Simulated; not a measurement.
**BCO (doublet): correlated methods under varied settings at distance C1–B2 = 5.123 Å**

What do other methods and options give for BCO (doublet) at this geometry, and how long do they take?

The runs use an electronic-structure code, Gaussian basis; the settings change from run to run.

19 further runs of the same task are left out: 2 for a known fault of the program, 1 for a mislabelled method, 11 that didn't finish, 5 set aside as unsound or not needed.

## (1) What is computed

The geometry derives from a PBE0/def2-TZVP stationary point (not a proven minimum). One bond is set to the value named and the two fragments are kept rigid.

3 atoms, charge 0, spin multiplicity 2.

Atoms are counted from 1 here; the program's logs count them from 0.

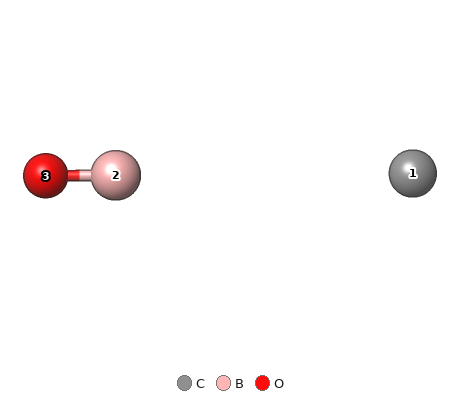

The structure; carbon grey, boron pink, oxygen red; atoms are numbered from 1 in the order of the file.

As a file:

```xyz
3
charge 0, multiplicity 2
C     0.0000    0.0000   -3.8180
B     0.0000    0.0000    1.3050
O     0.0000    0.0000    2.5129
```

## (2) BCCD/6-31G

in.yaml

```yaml
crystal:
  periodic: [false, false, false]
  atoms:
    - {symbol: C, position_ang: [0.000000, 0.000000, -3.817967]}
    - {symbol: B, position_ang: [0.000000, 0.000000, 1.305033]}
    - {symbol: O, position_ang: [0.000000, 0.000000, 2.512933]}
basis:
  gaussian: {orbitals: 6-31G}
magnetization: {spin_polarized: true, initial_magnetization: 1}
hamiltonian: {xc: {name: B3LYP}}
correlation: {method: bccd, electrons: valence}
output: {forces: true}
```

On the command line:

```console
> dft run in.yaml --threads 1 --pin off --events-out ev --progress --plain --max-ram 2393MiB
```

Standard output, shortened:

```text
Functional definition: B3LYP
  name "B3LYP"
  cite "Stephens, Devlin, Chabalowski & Frisch, J. Phys. Chem. 98, 11623 (1994) doi:10.1021/j100096a001"
  cite "Becke, Phys. Rev. A 38, 3098 (1988) doi:10.1103/PhysRevA.38.3098"
  cite "Lee, Yang & Parr, Phys. Rev. B 37, 785 (1988) doi:10.1103/PhysRevB.37.785"
  cite "Vosko, Wilk & Nusair, Can. J. Phys. 58, 1200 (1980) doi:10.1139/p80-159"
[...]
328 factors; integrals over basis functions are off by at most 1.1e-4 eV
[...]
mean field -3750.69789165 eV, -137.8356052037 hartree, gradient 1.3e-8 eV, S^2 1.760122; 6 other end points of the search recorded, 0 dependent functions left out
3 core orbitals not correlated: weight in the atoms' cores, before any rotation towards them, 1.000 or more for the frozen orbitals, at most 0.000 for the correlated occupied ones
reference -3731.73348950 eV, -137.1386762793 hartree; 7, 6 occupied and 17, 18 virtual orbitals, 328 factors
second order -5.91979832 eV of doubles, -0.24375027 eV of singles
cycle   1  -5.41882660 eV  change    7.3e-1 eV  update   1.4e-1
[...]
cycle   6  -6.03959698 eV  change  -7.5e-10 eV  update   2.0e-9
[...]
Total energy: -3737.77308648 eV, -137.3606273744 hartree
Atom 0 at     0.000000     0.000000    -3.817967 Å, force     0.000000    -0.000000     0.006596 eV/Å
Atom 1 at     0.000000     0.000000     1.305033 Å, force    -0.000000     0.000000    -2.204038 eV/Å
Atom 2 at     0.000000     0.000000     2.512933 Å, force    -0.000000     0.000000     2.197442 eV/Å
Dipole moment:     0.000000     0.000000    -0.477136 e Å
```

Run time: 5.5 s. Hardware: 1 thread of Intel Xeon Platinum 8488C, shared host.

From the report: ⟨S²⟩ of the determinant 1.760 (pure doublet: 0.75); correlation -6.0396 eV; largest double amplitude 0.13. The determinant is far from a pure spin state, so its energy mixes those of several spin states (harmless only where they are near-degenerate, as at dissociation).

## (3) MP2 on UHF/cc-pVDZ

in.yaml: that of step 2 with these lines changed.

```diff
@@ -7,6 +7,5 @@
 basis:
-  gaussian: {orbitals: 6-31G}
+  gaussian: {orbitals: cc-pVDZ}
 magnetization: {spin_polarized: true, initial_magnetization: 1}
-hamiltonian: {xc: {name: B3LYP}}
-correlation: {method: bccd, electrons: valence}
-output: {forces: true}
+correlation: {method: mp2, electrons: all}
+scf: {lower_state_search: light}
```

Same command.

Standard output, shortened:

```text
Functional definition: HF
  name "HF"
  cite "Fock, Z. Phys. 61, 126 (1930) doi:10.1007/BF01340294"
  parent pbe
[...]
393 factors; integrals over basis functions are off by at most 8.1e-4 eV
[...]
mean field -3733.75830255 eV, -137.2130867863 hartree, gradient 2.1e-6 eV, S^2 1.812625; 19 other end points of the search recorded, 0 dependent functions left out
reference -3733.75830255 eV, -137.2130867863 hartree; 10, 9 occupied and 32, 33 virtual orbitals, 393 factors
second order -8.08547303 eV of doubles, -0.00000000 eV of singles
Total energy: -3741.84377557 eV, -137.5102224396 hartree
```

It took 2.1 s on 1 thread of Intel Xeon Platinum 8488C, shared host.

From the report: ⟨S²⟩ of the determinant 1.813 (pure doublet: 0.75). The determinant is far from a pure spin state, so its energy mixes those of several spin states (harmless only where they are near-degenerate, as at dissociation).

## (4) MRCISD+Q(relaxed)(7,7)/STO-3G

in.yaml

```yaml
crystal:
  periodic: [false, false, false]
  atoms:
    - {symbol: C, position_ang: [0.000000, 0.000000, -3.817967]}
    - {symbol: B, position_ang: [0.000000, 0.000000, 1.305033]}
    - {symbol: O, position_ang: [0.000000, 0.000000, 2.512933]}
basis:
  gaussian: {orbitals: STO-3G}
magnetization: {spin_polarized: false, initial_magnetization: 1}
correlation: {method: fic_mrcisd_q_relaxed, electrons: outside_noble_gas, active_space: {window: {electrons: 7, orbitals: 7}}}
```

Launched as before.

Standard output, shortened:

```text
Functional definition: HF
  name "HF"
  cite "Fock, Z. Phys. 61, 126 (1930) doi:10.1007/BF01340294"
  parent pbe
[...]
193 factors; integrals over basis functions are off by at most 5.1e-5 eV
[...]
mean field -3680.42862457 eV, -135.2532572690 hartree, gradient 5.8e-6 eV, S^2 0.750000; 11 other end points of the search recorded, 0 dependent functions left out
reference -3680.42862457 eV, -135.2532572690 hartree; 10, 9 occupied and 5, 6 virtual orbitals, 193 factors
state -3685.83039154 eV, -135.4517685434 hartree
contracted CI cycle   1: correlation 0.00000000 eV, 0.0000000000 hartree, residual 8.80e0 eV
contracted CI cycle   2: correlation -1.54863204 eV, -0.0569111776 hartree, residual 2.22e0 eV
contracted CI cycle   3: correlation -1.67369674 eV, -0.0615072206 hartree, residual 1.04e0 eV
contracted CI cycle   4: correlation -1.69362293 eV, -0.0622394947 hartree, residual 5.03e-1 eV
contracted CI cycle   5: correlation -1.69975868 eV, -0.0624649795 hartree, residual 2.43e-1 eV
contracted CI cycle   6: correlation -1.70165536 eV, -0.0625346811 hartree, residual 1.20e-1 eV
contracted CI cycle   7: correlation -1.70190811 eV, -0.0625439694 hartree, residual 6.13e-2 eV
contracted CI cycle   8: correlation -1.70196488 eV, -0.0625460558 hartree, residual 2.27e-2 eV
contracted CI cycle   9: correlation -1.70197137 eV, -0.0625462942 hartree, residual 1.08e-2 eV
contracted CI cycle  10: correlation -1.70197324 eV, -0.0625463628 hartree, residual 3.51e-3 eV
contracted CI cycle  11: correlation -1.70197347 eV, -0.0625463714 hartree, residual 1.05e-3 eV
state -3685.83039154 eV, -135.4517685434 hartree; corrected -3687.62624366 eV, -135.5177648918 hartree
Total energy: -3687.62624366 eV, -135.5177648918 hartree
```

It took 4.7 s on 1 thread of Intel Xeon Platinum 8488C, shared host.

From the report: 625 determinants; active occupations 1.92, 1.92, 1.00, 1.00, 1.00, 0.08, 0.08.

## (5) NEVPT4(SD)(7,6)/6-31G

in.yaml

```yaml
crystal:
  periodic: [false, false, false]
  atoms:
    - {symbol: C, position_ang: [0.000000, 0.000000, -3.817967]}
    - {symbol: B, position_ang: [0.000000, 0.000000, 1.305033]}
    - {symbol: O, position_ang: [0.000000, 0.000000, 2.512933]}
basis:
  gaussian: {orbitals: 6-31G}
magnetization: {spin_polarized: false, initial_magnetization: 1}
correlation: {method: fic_nevpt4_sd, electrons: outside_noble_gas, active_space: {window: {electrons: 7, orbitals: 6}}}
scf: {lower_state_search: light}
```

Same command.

Standard output, shortened:

```text
Functional definition: HF
  name "HF"
  cite "Fock, Z. Phys. 61, 126 (1930) doi:10.1007/BF01340294"
  parent pbe
[...]
328 factors; integrals over basis functions are off by at most 1.1e-4 eV
[...]
mean field -3729.53536304 eV, -137.0578966220 hartree, gradient 1.9e-6 eV, S^2 0.750000; 15 other end points of the search recorded, 0 dependent functions left out
reference -3729.53536304 eV, -137.0578966220 hartree; 10, 9 occupied and 17, 18 virtual orbitals, 328 factors
state -3732.75970770 eV, -137.1763891026 hartree
state -3732.75970770 eV, -137.1763891026 hartree; corrected -3737.85326451 eV, -137.3635738628 hartree
Total energy: -3737.85326451 eV, -137.3635738628 hartree
```

Wall time 3.3 s (1 thread of Intel Xeon Platinum 8488C, shared host).

From the report: 150 determinants; active occupations 1.99, 1.94, 1.02, 1.00, 0.99, 0.06.

## (6) BCCD/cc-pVDZ

in.yaml

```yaml
crystal:
  periodic: [false, false, false]
  atoms:
    - {symbol: C, position_ang: [0.000000, 0.000000, -3.817967]}
    - {symbol: B, position_ang: [0.000000, 0.000000, 1.305033]}
    - {symbol: O, position_ang: [0.000000, 0.000000, 2.512933]}
basis:
  gaussian: {orbitals: cc-pVDZ}
magnetization: {spin_polarized: false, initial_magnetization: 1}
hamiltonian: {xc: {name: B3LYP}}
correlation: {method: bccd, electrons: outside_noble_gas, diis_vectors: 4}
output: {forces: true}
```

Launched as before.

Standard output, shortened:

```text
Functional definition: B3LYP
  name "B3LYP"
  cite "Stephens, Devlin, Chabalowski & Frisch, J. Phys. Chem. 98, 11623 (1994) doi:10.1021/j100096a001"
  cite "Becke, Phys. Rev. A 38, 3098 (1988) doi:10.1103/PhysRevA.38.3098"
  cite "Lee, Yang & Parr, Phys. Rev. B 37, 785 (1988) doi:10.1103/PhysRevB.37.785"
  cite "Vosko, Wilk & Nusair, Can. J. Phys. 58, 1200 (1980) doi:10.1139/p80-159"
[...]
393 factors; integrals over basis functions are off by at most 8.1e-4 eV
[...]
mean field -3750.17017891 eV, -137.8162121184 hartree, gradient 2.4e-8 eV, S^2 0.750000; 6 other end points of the search recorded, 0 dependent functions left out
[...]
unrestricted determinant -3733.75830254 eV, -137.2130867862 hartree, S^2 1.8126
3 core orbitals not correlated: weight in the atoms' cores, before any rotation towards them, 1.000 or more for the frozen orbitals, at most 0.000 for the correlated occupied ones
reference -3730.79700017 eV, -137.1042609314 hartree; 7, 6 occupied and 32, 33 virtual orbitals, 393 factors
second order -8.92850266 eV of doubles, -0.32742292 eV of singles
cycle   1  -8.95370845 eV  change    2.9e-1 eV  update   1.4e-1
[...]
cycle  45  -9.88264176 eV  change   -4.3e-9 eV  update   1.3e-8
WARN: in the space of 9 natural orbitals, full CI finds another state of this spin 1.570 eV below this run's state, or below the method's energy where it doesn't find this run's state
WARN: the results are in doubt because among natural orbitals full CI differs from the method by -0.139 eV
[...]
Total energy: -3740.67964193 eV, -137.4674413172 hartree
Atom 0 at     0.000000     0.000000    -3.817967 Å, force     0.000000     0.000000     0.014734 eV/Å
Atom 1 at     0.000000     0.000000     1.305033 Å, force     0.000000    -0.000000    -0.290851 eV/Å
Atom 2 at     0.000000     0.000000     2.512933 Å, force    -0.000000     0.000000     0.276117 eV/Å
Dipole moment:    -0.000000    -0.000000    -0.442507 e Å
In doubt: among natural orbitals full CI differs from the method by -0.139 eV
```

It took 14 s on 1 thread of Intel Xeon Platinum 8488C, shared host.

From the report: correlation -9.8826 eV; largest double amplitude 0.32. Mind the lines of doubt at the end of the log.

(Continued in part 2 of 2.)
